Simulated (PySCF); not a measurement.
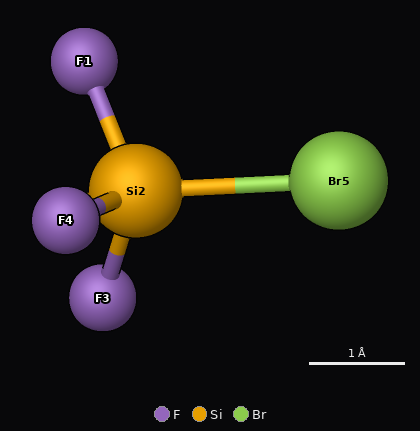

The input geometry (ball-and-stick view, seen at a tilt; atoms are numbered from 1 in the order of the input). Bond lengths as drawn: Br–Si 2.16 Å and F–Si 1.57 Å.

# Single-point calculation, with input and output: SiBrF3

The run: single-point calculation of SiBrF3. Method and program: wB97X-V/STO-3G, RKS (PySCF 2.14.0).

The geometry comes from this level: PBE0-D4/def2-TZVP.

**The input (run.py)**
```python
from pyscf import gto, dft

mol = gto.Mole()
mol.atom = 'geometry.xyz'
mol.basis = 'sto-3g'
mol.verbose = 4
mol.max_memory = 1860
mol.charge = 0
mol.build()

mf = dft.RKS(mol, xc='wb97x-v')
mf.grids.level = 4
mf.conv_tol = 1e-10
mf.nlcgrids.level = 1
mf.kernel()
if not mf.converged:
    mf = mf.newton().run(mf.mo_coeff, mf.mo_occ)

energy = mf.e_tot
print('E = %.10f Eh' % energy)
```

**File geometry.xyz**
```
5
BrF3Si
F     -0.029000     0.035600     1.596600
Si     0.067100    -0.086300     0.036800
F     -0.416000    -1.518900    -0.376900
F      1.570800     0.066500    -0.378400
Br    -1.143000     1.429400    -0.919600
```

Hardware: 1 thread of Arm Neoverse V2, 24 GiB of memory available, shared host.

Launched with:
```bash
OMP_NUM_THREADS=1 python run.py
```

**The program's output**
```
PySCF version 2.14.0

[INPUT] num. atoms = 5
[INPUT] num. electrons = 76
[INPUT] charge = 0
[INPUT] spin (= nelec alpha-beta = 2S) = 0
[INPUT] symmetry False subgroup None
[INPUT] Mole.unit = angstrom
[INPUT] Symbol           X                Y                Z      unit          X                Y                Z       unit  Magmom
[INPUT]  1 F     -0.029000000000   0.035600000000   1.596600000000 AA   -0.054802057612   0.067274250035   3.017136730481 Bohr   0.0
[INPUT]  2 Si     0.067100000000  -0.086300000000   0.036800000000 AA    0.126800622958  -0.163083364550   0.069541921384 Bohr   0.0
[INPUT]  3 F     -0.416000000000  -1.518900000000  -0.376900000000 AA   -0.786126067819  -2.870305010602  -0.712237776349 Bohr   0.0
[INPUT]  4 F      1.570800000000   0.066500000000  -0.378400000000 AA    2.968381796467   0.125666787284  -0.715072365535 Bohr   0.0
[INPUT]  5 Br    -1.143000000000   1.429400000000  -0.919600000000 AA   -2.159956960378   2.701174522453  -1.737792144150 Bohr   0.0

nuclear repulsion = 460.224539808274
number of shells = 22
number of NR pGTOs = 126
number of NR cGTOs = 42
basis = sto-3g
ecp = {}

******** <class 'pyscf.dft.rks.RKS'> ********
method = RKS
initial guess = minao
damping factor = 0
level_shift factor = 0
DIIS = <class 'pyscf.scf.diis.CDIIS'>
diis_start_cycle = 1
diis_space = 8
diis_damp = 0
SCF conv_tol = 1e-10
SCF conv_tol_grad = None
SCF max_cycles = 50
direct_scf = True
direct_scf_tol = 1e-13
XC library pyscf.dft.libxc version 7.0.0
    S. Lehtola, C. Steigemann, M. J.T. Oliveira, and M. A.L. Marques.,  SoftwareX 7, 1–5 (2018)
XC functionals = wb97x-v
    N. Mardirossian and M. Head-Gordon.,  Phys. Chem. Chem. Phys. 16, 9904-9924 (2014)
radial grids:
    Treutler-Ahlrichs [JCP 102, 346 (1995); DOI:10.1063/1.469408] (M4) radial grids

becke partition: Becke, JCP 88, 2547 (1988); DOI:10.1063/1.454033
pruning grids: <function nwchem_prune>
grids dens level: 4
symmetrized grids: False
atomic radii adjust function: <function treutler_atomic_radii_adjust>
** Following is NLC and NLC Grids **
NLC functional = wb97x-v
radial grids:
    Treutler-Ahlrichs [JCP 102, 346 (1995); DOI:10.1063/1.469408] (M4) radial grids

becke partition: Becke, JCP 88, 2547 (1988); DOI:10.1063/1.454033
pruning grids: <function nwchem_prune>
grids dens level: 1
symmetrized grids: False
atomic radii adjust function: <function treutler_atomic_radii_adjust>
small_rho_cutoff = 0
Set gradient conv threshold to 1e-05
Initial guess from minao.
tot grids = 145616
tot grids = 29648
init E= -3123.98867249389
  HOMO = -0.66038093346369  LUMO = -0.0981154363626187  gap/eV = 15.30002
cycle= 1 E= -3126.96014086978  delta_E= -2.97  |g|= 0.638  |ddm|= 2.81
  HOMO = -0.28178530541727  LUMO = 0.205520258896894  gap/eV = 13.26026
cycle= 2 E= -3127.11860442563  delta_E= -0.158  |g|= 0.262  |ddm|= 1.58
  HOMO = -0.286340915973092  LUMO = 0.257401725897704  gap/eV = 14.79599
cycle= 3 E= -3127.1409937809  delta_E= -0.0224  |g|= 0.0135  |ddm|= 0.416
  HOMO = -0.298966258159582  LUMO = 0.262126300574397  gap/eV = 15.26811
cycle= 4 E= -3127.14110490588  delta_E= -0.000111  |g|= 0.00297  |ddm|= 0.0349
  HOMO = -0.297648494136704  LUMO = 0.262197439396721  gap/eV = 15.23418
cycle= 5 E= -3127.14111187698  delta_E= -6.97e-06  |g|= 0.000524  |ddm|= 0.00955
  HOMO = -0.297778897212341  LUMO = 0.262180748729866  gap/eV = 15.23728
cycle= 6 E= -3127.14111212323  delta_E= -2.46e-07  |g|= 5.55e-05  |ddm|= 0.00196
  HOMO = -0.297787297419684  LUMO = 0.262184802244092  gap/eV = 15.23762
cycle= 7 E= -3127.14111212577  delta_E= -2.54e-09  |g|= 6.9e-06  |ddm|= 0.000198
  HOMO = -0.297786514655289  LUMO = 0.262184729827631  gap/eV = 15.23759
cycle= 8 E= -3127.14111212581  delta_E= -4.18e-11  |g|= 1.49e-06  |ddm|= 2.62e-05
  HOMO = -0.297786451035353  LUMO = 0.262184762980781  gap/eV = 15.23759
Extra cycle  E= -3127.14111212581  delta_E=    0  |g|= 7.85e-07  |ddm|= 3.98e-06
converged SCF energy = -3127.14111212581
E = -3127.1411121258 Eh
```

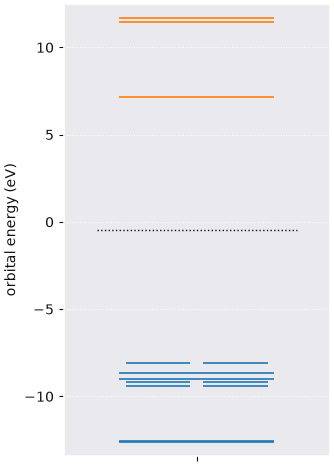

Orbital energies near the frontier; the dotted line parts filled from empty levels, and levels within 0.02 eV of each other stand side by side. Highest filled −8.10 eV, lowest empty 7.13 eV, 15.23 eV apart.

**Summary**

```csv
quantity,value
outcome,converged
total energy,−3127.141112 hartree
basis functions,42
HOMO,−8.10 eV
LUMO,7.13 eV
dipole moment,1.38 D
wall time,28 s
peak memory,0.29 GiB
```
